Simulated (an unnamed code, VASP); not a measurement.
# Cross-check of Hf3Pt7 between VASP and the unnamed code

One calculation is typed for both programs; each brings its own data sets and cutoff. How far apart do they land?

Program: the unnamed code. Level of theory: plane waves, with VASP 6.6.1 beside it; single point at PBE. Results are calculated unless marked as measured.

## 1. The structure

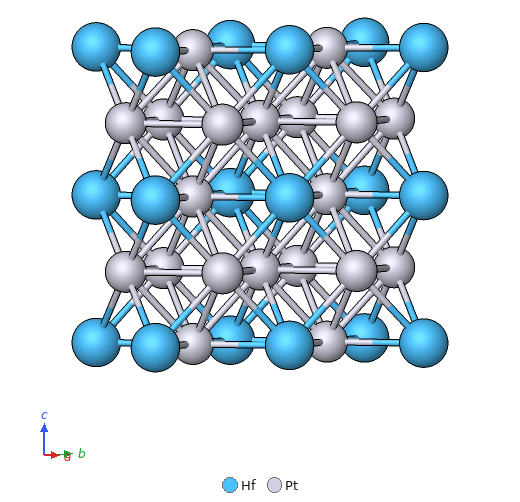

The cell as given, from the side, with the c axis up (hafnium blue, platinum light grey). 1×2×1 cells are drawn. Some periodic images of atoms are drawn too.

The cell holds 10 atoms: 3 Hf and 7 Pt. Its edges and angles: a = 4.002 Å, b = 4.002 Å, c = 23.005 Å, α = 90.0°, β = 90.0°, γ = 90.0°. It derives from HfPt3. The (1 0 0) slab of HfPt3, cut from the database cell (so at first; earlier steps may have moved the atoms). Vacuum lies along c.

## 2. The unnamed code: single point, PBE

The unnamed code runs on its default PAW (the set named soft_2) files.

With cell and atoms fixed, the geometry can't cause a difference; cores, projectors, grids and the points listed under the comparison can.

input.yaml

```yaml
crystal:
  lattice:
    - [4.00245006, 0.0, 0.0]
    - [0.0, 4.00245006, 0.0]
    - [0.0, 0.0, 23.00490012]
  atoms:
    - { symbol: Hf, position: [0.0, 0.0, 0.3260175] }
    - { symbol: Hf, position: [0.0, 0.0, 0.5012872315] }
    - { symbol: Hf, position: [0.0, 0.0, 0.6771056019] }
    - { symbol: Pt, position: [0.5, 0.5, 0.3260175] }
    - { symbol: Pt, position: [0.5, 0.0, 0.41300875] }
    - { symbol: Pt, position: [0.0, 0.5, 0.41300875] }
    - { symbol: Pt, position: [0.5, 0.5, 0.5011479879] }
    - { symbol: Pt, position: [0.5, 0.0, 0.5895390478] }
    - { symbol: Pt, position: [0.0, 0.5, 0.5895390478] }
    - { symbol: Pt, position: [0.5, 0.5, 0.6749702347] }
hamiltonian:
  xc: pbe
  pseudopotentials: { kind: paw }
kpoints:
  mp_grid: { grid: [5, 5, 1] }
scf:
  occupations: { method: methfessel_paxton, width: 0.1 }
  n_extra_bands: 6
efield:
  axis: 3
  dipole_correction: true
  ramp_width: 0.04
output:
  forces: true
  eigenvalues: true
```

Command:

```console
$ dft run input.yaml --threads 4 --pin off --max-ram 9216MiB --backend cpu --events-out ev --progress --plain --runs-dir out
```

Numbers of over 12 decimals in the logs are rounded to 6 here.

The program printed:

```text
scf.n_extra_bands = 6 over 102 filled bands (N_el = 204.0): the run solves 108 bands
Engine: dft, aarch64-unknown-linux-gnu
Pseudopotentials: kind: paw
Pseudopotential: Hf, paw, valence charge 26, recommended cutoff 420 eV (normal), Hf.paw
Pseudopotential: Pt, paw, valence charge 18, recommended cutoff 420 eV (normal), Pt.paw
Functional definition: PBE
  parameter kappa = 0.804
  parameter beta = 0.066725
  exchange = pbe_x(kappa = kappa, mu = beta*pi^2/3)
  correlation = pbe_c(beta = beta)
Crystal: 10 atoms, lattice volume = 368.529 Å³
Basis set: ecut = 420 eV, 7181 PW (Γ), exchange–correlation on 54×54×320 points (8 copies of the dense FFT grid, shifted against one another)
Bands: 108, of which v1, the nominal top of the filled ones, is band 102 counted from 1 (101 counted from 0)
Symmetry: 8 space group operations
Space group: P4mm (ITA 99), of the structure as read, at distance tolerance 7.2e-5 Å
k-points: 6 of 25
Non-local potential: Hf, projectors of the file, l = 0: 3, l = 1: 2, l = 2: 2, l = 3: 3
Non-local potential: Pt, projectors of the file, l = 0: 3, l = 1: 2, l = 2: 2, l = 3: 1
PAW form: soft (Blöchl's): semilocal exchange-correlation on the pseudo side does not see the compensation charge
PAW one-centre angular grid: Hf, 590 points (default); XC on 64 Gauss nodes
PAW one-centre angular grid: Pt, 590 points (default); XC on 64 Gauss nodes
Initial density: superposition of atomic densities (neutral atoms: chi_scale 0, normalization atom), corrected by the library's trained network
Initial wavefunctions: pseudopotential atomic-orbital guess
Functional: x = pbe(κ = 0.804, μ = 0.219515), c = pbe(β = 0.066725)
SCF iter   1: F=—  HF=-134832.171010 eV  |F-HF|=—  |Δ(HF+E_count)|=         —  Δρ=4.01e-3  dr2=3.43e-1  ethr=1.77e-3  p=0.004 e·Å  D=2.15e-3 V/Å  ΔV_dip=-0.05 eV  dr2_dipole=1.25e-4  V_vac-E_F(+/−)=4.52/4.57 eV  ⟨swp⟩=6.7  Hψ=2380  notcnv=0
efield: sawtooth ramp at fractional position 0.9816 (placed from the atoms, in the widest stretch of the axis that holds none; the zero of the levels goes with the place), width 0.0400; the density the first Hamiltonian is built on has a dipole p = 0.004 e·Å; the dipole correction subtracts the counter field D = 2.15e-3 V/Å, which shifts the + side's vacuum level by -0.05 eV against the − side's; the planar-averaged density in the ramp window peaks in size at 9.9e-5 e/Å³
preconditioner: auto → LDOS  [insulator: Δε(μ)=0.208 eV  Ē_g=11.085 eV  σ=0.100 eV  W_gap=0.70  n_scr=98 (ndim 8)  ℏωp=23.0 eV  f_vac=0.500  D(μ)=2.56/eV (n_scr^D=8)  ε∞_Penn≈5.3  β→1.0]
SCF iter   2: F=—  HF=-134832.270956 eV  |F-HF|=—  |Δ(HF+E_count)|=   9.99e-2  S|Δr|=    0.00e0  Δρ=6.83e-3  dr2=1.50e0  ethr=1.68e-4  p=0.012 e·Å  D=5.65e-3 V/Å  ΔV_dip=-0.13 eV  dr2_dipole=3.69e-3  V_vac-E_F(+/−)=4.55/4.68 eV  ⟨swp⟩=2.3  Hψ=1181  notcnv=0  defer=5
SCF iter   3: F=—  HF=-134832.159813 eV  |F-HF|=—  |Δ(HF+E_count)|=   1.11e-1  S|Δr|=    0.00e0  Δρ=1.75e-3  dr2=4.97e-2  ethr=1.68e-4  p=0.008 e·Å  D=4.03e-3 V/Å  ΔV_dip=-0.09 eV  dr2_dipole=3.38e-5  V_vac-E_F(+/−)=4.51/4.61 eV  ⟨swp⟩=2.3  Hψ=1074  notcnv=0  defer=4
SCF iter   4: F=—  HF=-134832.151034 eV  |F-HF|=—  |Δ(HF+E_count)|=   8.78e-3  S|Δr|=    0.00e0  Δρ=3.49e-4  dr2=2.12e-3  ethr=2.43e-5  p=0.008 e·Å  D=3.71e-3 V/Å  ΔV_dip=-0.09 eV  dr2_dipole=5.76e-5  V_vac-E_F(+/−)=4.51/4.59 eV  ⟨swp⟩=2.2  Hψ=1131  notcnv=0  defer=3
SCF iter   5: F=—  HF=-134832.151263 eV  |F-HF|=—  |Δ(HF+E_count)|=   2.29e-4  S|Δr|=    0.00e0  Δρ=2.70e-4  dr2=7.35e-4  ethr=1.04e-6  p=0.008 e·Å  D=3.84e-3 V/Å  ΔV_dip=-0.09 eV  dr2_dipole=1.51e-5  V_vac-E_F(+/−)=4.51/4.60 eV  ⟨swp⟩=2.3  Hψ=1171  notcnv=0  defer=3
SCF iter   6: F=—  HF=-134832.151171 eV  |F-HF|=—  |Δ(HF+E_count)|=   9.18e-5  S|Δr|=    0.00e0  Δρ=7.73e-5  dr2=3.85e-5  ethr=3.60e-7  p=0.008 e·Å  D=3.83e-3 V/Å  ΔV_dip=-0.09 eV  dr2_dipole=4.35e-6  V_vac-E_F(+/−)=4.51/4.60 eV  ⟨swp⟩=2.7  Hψ=938  notcnv=0  defer=3
SCF iter   7: F=—  HF=-134832.151826 eV  |F-HF|=—  |Δ(HF+E_count)|=   6.55e-4  S|Δr|=    0.00e0  Δρ=3.92e-5  dr2=1.26e-5  ethr=1.89e-8  p=0.008 e·Å  D=3.82e-3 V/Å  ΔV_dip=-0.09 eV  dr2_dipole=7.05e-7  V_vac-E_F(+/−)=4.51/4.60 eV  ⟨swp⟩=2.8  Hψ=1205  notcnv=0  defer=3
SCF iter   8: F=—  HF=-134832.151827 eV  |F-HF|=—  |Δ(HF+E_count)|=   7.71e-7  S|Δr|=    0.00e0  Δρ=1.54e-5  dr2=1.46e-6  ethr=6.19e-9  p=0.008 e·Å  D=3.82e-3 V/Å  ΔV_dip=-0.09 eV  dr2_dipole=1.28e-7  V_vac-E_F(+/−)=4.51/4.60 eV  ⟨swp⟩=2.2  Hψ=928  notcnv=0  defer=3
SCF iter   9: F=—  HF=-134832.151827 eV  |F-HF|=—  |Δ(HF+E_count)|=   4.78e-7  S|Δr|=    0.00e0  Δρ=5.99e-6  dr2=2.02e-7  ethr=7.15e-10  p=0.008 e·Å  D=3.82e-3 V/Å  ΔV_dip=-0.09 eV  dr2_dipole=6.31e-9  V_vac-E_F(+/−)=4.51/4.60 eV  ⟨swp⟩=3.0  Hψ=1018  notcnv=0  defer=3
SCF iter  10: F=-134832.151827 eV  HF=-134832.151827 eV  |F-HF|=2.76e-9  |Δ(HF+E_count)|=   2.16e-7  S|Δr|=    0.00e0  Δρ=2.94e-6  dr2=4.90e-8  ethr=4.90e-11  p=0.008 e·Å  D=3.82e-3 V/Å  ΔV_dip=-0.09 eV  dr2_dipole=1.05e-10  V_vac-E_F(+/−)=4.51/4.60 eV  ⟨swp⟩=10.5  Hψ=2782  notcnv=0
SCF 1 converged in 10 iterations: F = -134832.151827 eV  dr2 = 4.90e-8
  greatest PAW one-centre occupation: 1.000 electrons in one spin orbital (limit 2), on the Pt atom at site 9 (counted from 0), in its partial waves of l = 0
SCF converged after 10 iterations
Stability not checked: this state was not tested for a lower state beside it, because cold or Methfessel-Paxton smearing, or corrected tetrahedra, fill the levels in a way that the test cannot read (fill_not_monotonic; see scf.lower_state_search)
Free energy (F): -134832.151827 eV
Harris-Foulkes:  -134832.151827 eV  (|F-HF|=2.76e-9)
Internal energy: -134832.151330 eV  (E = F + TS)
E sigma→0 (E₀):  -134832.151703 eV
Entropy (-TS):   -0.000497 eV (-0.050 meV/atom)
Fermi energy:    8.167897 eV
Dipole field:    D = 0.003814 V/Å  (p = 0.007768 e·Å, saw-weighted, corrected)
Work function:   Φ+ = 4.5095 eV   Φ− = 4.5973 eV
Levels:          The Fermi level and band energies are counted from a zero that moves with the ramp; work functions are not
--- Per-component energies (eV) ---
  E_band       = -3764.854977
  E_kinetic    = 5728.746739
  E_local      = -306310.599615  (includes V_loc(G=0)·N_el)
  E_nonlocal   = -2339.056867
  E_hartree    = 149912.365969
  E_xc         = -2733.536928
  E_vxc        = -2919.223457  (∫ρ·V_xc dr)
  E_paw        = -86958.858539  (= ΣΔE_a)
  E_vpaw       = 2250.562347  (= ΣTr[D̂ρ^β])
  E_aug_tail   = 0.001495  (compensation charges beyond the density's cutoff)
  E_efield     = 0.000015  (sawtooth field / dipole correction)
  E_vefield    = 0.006498  (∫n·V_field dr)
  E_ewald      = 107868.786400
  E_smearing   = -0.000497  (= −TS)
  E_closure    = 0.000000  (closes the sum)
  Σ components = -134832.151827   (vs F -134832.151827, Δ=0.00e0)
--- Forces (eV/Å), atoms counted from 1 ---
  atom   1  Hf    -0.00000000     0.00000000    -0.40708780
  atom   2  Hf    -0.00000000     0.00000000     0.00276682
  atom   3  Hf    -0.00000000     0.00000000     0.26407286
  atom   4  Pt    -0.00000000     0.00000000     0.27119390
  atom   5  Pt    -0.00000000     0.00000000    -0.04616704
  atom   6  Pt     0.00000000     0.00000000    -0.04616704
  atom   7  Pt     0.00000000     0.00000000     0.02357297
  atom   8  Pt     0.00000000     0.00000000    -0.04588712
  atom   9  Pt    -0.00000000     0.00000000    -0.04588712
  atom  10  Pt     0.00000000     0.00000000     0.02954911
  max |Σ_I F_I| component: 4.05e-5 eV/Å
--- Band table (eV; the first three rows and the last of 6) ---
  k-point 0: bands = [... 98 lower, 7.8523, 7.8541, 7.8786, 8.9408, 8.9408, 9.0895, 9.6022, 9.6356, ... 2 higher]
  k-point 1: bands = [... 98 lower, 6.9978, 7.3682, 7.4900, 8.5101, 8.7070, 9.1676, 9.3212, 9.5826, ... 2 higher]
  k-point 2: bands = [... 98 lower, 6.4417, 6.4928, 7.2151, 7.4417, 7.4929, 8.8438, 8.9330, 9.1283, ... 2 higher]
  k-point 5: bands = [... 98 lower, 6.8833, 7.0713, 7.3943, 8.2629, 8.4930, 8.5914, 8.9944, 9.0502, ... 2 higher]
```

The job ended after 14 s (4 threads of Arm Neoverse N1, shared host; peak memory 1.1 GiB).

Reading the cycles: dr2 is the Hartree energy of the density residual (eV), the measure of convergence; HF is the Harris–Foulkes estimate of the energy, which meets the free energy F at convergence.

## 3. VASP: single point, PBE

The same cell, functional, mesh and smearing now go to VASP, with its own data sets and cutoff.

Lines of VASP's logs that name or quote its potential files are left out.

INCAR

```
SYSTEM = Hf3Pt7
PREC = Normal
ENCUT = 300
EDIFF = 1E-06
NELM = 120
ISMEAR = 1
SIGMA = 0.1
LREAL = .FALSE.
ALGO = Fast
GGA = PE
NBANDS = 65
LORBIT = 11
LWAVE = .FALSE.
LCHARG = .TRUE.
IDIPOL = 3
LDIPOL = .TRUE.
DIPOL = 0.5 0.5 0.501
LVHAR = .TRUE.
LVACPOTAV = .TRUE.
LELF = .TRUE.
NEDOS = 1500
```

POSCAR

```
Hf3Pt7
1.0
    4.0024500600      0.0000000000      0.0000000000
    0.0000000000      4.0024500600      0.0000000000
    0.0000000000      0.0000000000     23.0049001200
Hf Pt
3 7
Direct
    0.0000000000      0.0000000000      0.3260175000
    0.0000000000      0.0000000000      0.5012872315
    0.0000000000      0.0000000000      0.6771056019
    0.5000000000      0.5000000000      0.3260175000
    0.5000000000      0.0000000000      0.4130087500
    0.0000000000      0.5000000000      0.4130087500
    0.5000000000      0.5000000000      0.5011479879
    0.5000000000      0.0000000000      0.5895390478
    0.0000000000      0.5000000000      0.5895390478
    0.5000000000      0.5000000000      0.6749702347
```

KPOINTS

```
Automatic mesh
0
Gamma
5 5 1
0 0 0
```

PAW data sets: Hf and Pt (PBE family, release 64).

Command:

```console
$ mpirun -np 2 vasp_std
```

The program printed:

```text
[banner, memory and clock lines left out]
running    2 mpi-ranks, on    1 nodes
 distrk:  each k-point on    2 cores,    1 groups
 distr:  one band on    1 cores,    2 groups

 POSCAR found type information on POSCAR HfPt
 POSCAR found :  2 types and      10 ions
 LDA part: xc-table for (Slater+PW92), standard interpolation
|                                                                             |
|           W    W    AA    RRRRR   N    N  II  N    N   GGGG   !!!           |
|           W    W   A  A   R    R  NN   N  II  NN   N  G    G  !!!           |
|           W    W  A    A  R    R  N N  N  II  N N  N  G       !!!           |
|           W WW W  AAAAAA  RRRRR   N  N N  II  N  N N  G  GGG   !            |
|           WW  WW  A    A  R   R   N   NN  II  N   NN  G    G                |
|           W    W  A    A  R    R  N    N  II  N    N   GGGG   !!!           |
|                                                                             |
|     The number of bands has been changed from the values supplied in        |
|     The orbitals not found in the WAVECAR file will be initialized with     |
|     random numbers, which is usually adequate. For correlated               |
|     calculations, however, you should redo the groundstate calculation.     |
|     I found NBANDS = 65. Now, NBANDS = 66.                                  |
|                                                                             |

 POSCAR, INCAR and KPOINTS ok, starting setup
 FFT: planning ... GRIDC
 FFT: planning ... GRID_SOFT
 FFT: planning ... GRID
 WAVECAR not read
 entering main loop
       N       E                     dE             d eps       ncg     rms          rms(c)
DAV:   1     0.336219746081E+03    0.33622E+03   -0.25786E+04   800   0.680E+02
DAV:   2    -0.630276461799E+02   -0.39925E+03   -0.35910E+03   996   0.181E+02
DAV:   3    -0.839572613816E+02   -0.20930E+02   -0.20226E+02   960   0.401E+01
DAV:   4    -0.843901422073E+02   -0.43288E+00   -0.43101E+00  1032   0.589E+00
DAV:   5    -0.844015102102E+02   -0.11368E-01   -0.11355E-01   992   0.911E-01    0.303E+01
RMM:   6    -0.809172497725E+02    0.34843E+01   -0.44674E+00   808   0.747E+00    0.155E+01
RMM:   7    -0.805021104290E+02    0.41514E+00   -0.39748E+00   940   0.592E+00    0.489E+00
RMM:   8    -0.801753448499E+02    0.32677E+00   -0.13340E+00   874   0.333E+00    0.359E+00
RMM:   9    -0.799310379176E+02    0.24431E+00   -0.23659E-01   885   0.118E+00    0.260E+00
RMM:  10    -0.798132955961E+02    0.11774E+00   -0.41551E-02   873   0.556E-01    0.152E+00
RMM:  11    -0.798160226726E+02   -0.27271E-02   -0.57498E-02   902   0.793E-01    0.587E-01
RMM:  12    -0.798065975053E+02    0.94252E-02   -0.12750E-02   899   0.362E-01    0.249E-01
RMM:  13    -0.798041123071E+02    0.24852E-02   -0.21243E-03   945   0.116E-01    0.100E-01
RMM:  14    -0.798040627874E+02    0.49520E-04   -0.50659E-04   976   0.567E-02    0.578E-02
[...]
RMM:  19    -0.798041411685E+02   -0.63267E-04   -0.10105E-05   851   0.613E-03    0.526E-03
RMM:  20    -0.798041919720E+02   -0.50804E-04   -0.10590E-05   851   0.598E-03    0.319E-03
RMM:  21    -0.798042547863E+02   -0.62814E-04   -0.48390E-06   764   0.475E-03    0.287E-03
RMM:  22    -0.798042773469E+02   -0.22561E-04   -0.69132E-07   632   0.208E-03    0.134E-03
RMM:  23    -0.798043020005E+02   -0.24654E-04   -0.37350E-07   615   0.147E-03    0.100E-03
RMM:  24    -0.798043194901E+02   -0.17490E-04   -0.32371E-07   548   0.113E-03    0.735E-04
RMM:  25    -0.798043257293E+02   -0.62393E-05   -0.25754E-07   520   0.989E-04    0.367E-04
RMM:  26    -0.798043265131E+02   -0.78380E-06   -0.40324E-08   350   0.601E-04
|                                                                             |
|           W    W    AA    RRRRR   N    N  II  N    N   GGGG   !!!           |
|           W    W   A  A   R    R  NN   N  II  NN   N  G    G  !!!           |
|           W    W  A    A  R    R  N N  N  II  N N  N  G       !!!           |
|           W WW W  AAAAAA  RRRRR   N  N N  II  N  N N  G  GGG   !            |
|           WW  WW  A    A  R   R   N   NN  II  N   NN  G    G                |
|           W    W  A    A  R    R  N    N  II  N    N   GGGG   !!!           |
|                                                                             |
|     Did not find any points to average over, which means that no vacuum     |
|     field-free region was found. Please increase the size of  your cell     |
|     in the dimension of the dipole correction to obtain accurate            |
|     workfunction values.                                                    |
|                                                                             |

   1 F= -.79804327E+02 E0= -.79804169E+02  d E =-.473556E-03
```

Hardware: 2 MPI ranks of AMD EPYC 9R14 (Zen 4), shared host.

(Part 1 of 2 ends here.)

[Lines on the potential files, build, host, timing and source positions are cut from VASP's logs without a mark.]

[Logs are printed without paths, hosts, clocks, repeated set-up lines and the standing remarks that a program may print on its own settings, such as how far it seeks lower states.]

[Hosts, paths, dates, database ids (printed as entryN), source tags and the programs' standing remarks are cut or masked in the printed files.]
